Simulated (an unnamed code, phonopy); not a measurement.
# ZrS2: pressure against volume, fitted and tested on a withheld row

System: ZrS2, 1 Zr and 2 S in the cell, space group P-3m1. From the study “Grüneisen parameters and expansion of ZrS2 (P-3m1)”.

Method: DFT PBEsol, scalar-relativistic, plane waves, PAW; PAW set soft_1 (unnamed code). Settings shared by all rows: cutoff 420 eV.

Results; the value marked ? is withheld:

```
volume (Å³/atom)  pressure (GPa)
          21.694           0.687
           22.03               ?
          22.365           0.003
          22.701          -0.217
          23.036          -0.370
          23.483          -0.494
```

Fit the rows given and predict the pressure at volume = 22.03 Å³/atom.

**Law.** The bulk modulus is B = −dP/d ln V, and it changes with volume, so the pressure is fitted as a parabola in u = ln(V/22.701). In symbols, P = c0 + c1 u + c2 u², with pressure in GPa.

**Fit.** Least squares on 5 rows gives c0 = -0.21823, c1 = -13.1034 and c2 = 149.869.

```
volume (Å³/atom)          u  computed      fit  computed − fit
          21.694  -0.045373     0.687   0.6849          0.0021
          22.365  -0.014912     0.003   0.0105         -0.0075
          22.701          0    -0.217  -0.2182          0.0012
          23.036   0.014649    -0.370  -0.3780          0.0080
          23.483   0.033868    -0.494  -0.4901         -0.0039
```

At V = 22.701, where u = 0, the slope gives B = −dP/d ln V = 13.1 GPa. The fit crosses zero pressure at u = -0.0143, V = 22.38 Å³/atom.

**Prediction.** At volume = 22.03 Å³/atom, u = -0.030004, so the law predicts 0.3098 GPa. The computed value is 0.304 GPa, 0.0058 below the prediction (1.9 % of it). The row lies between fitted rows, so this is an interpolation. The miss is about equal to the rms residual of the fit, 0.0053.

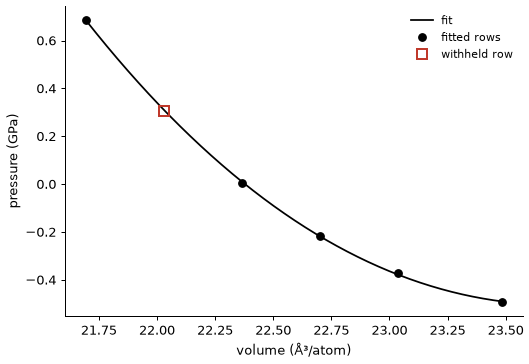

The rows, the fitted law and the withheld row.

Wall times in the study that this comes from, which may hold more runs than are used here (unnamed code, PBEsol, ZrS2, 3 atoms, cutoff 420 eV), all on 1 × NVIDIA GB200 (shared by up to 2 runs) with 18 threads of Arm Neoverse V2, shared host:

| run | k-mesh | q-mesh | runs | wall time |
| --- | --- | --- | --- | --- |
| SCF | 6×6×4 | – | 1 | 0.93 s |
| cell relaxation | 9×9×6 | – | 7 | 1.8 to 4.5 s each |
| DFPT phonons | 9×9×6 | 3×3×2 | 6 | 11 to 13 s each |

[Logs are printed without paths, hosts, clocks, repeated set-up lines and the standing remarks that a program may print on its own settings, such as how far it seeks lower states.]

[Hosts, paths, dates, database ids (printed as entryN), source tags and the programs' standing remarks are cut or masked in the printed files.]

[A step with changed settings may run another functional than the one named; its input shows which.]
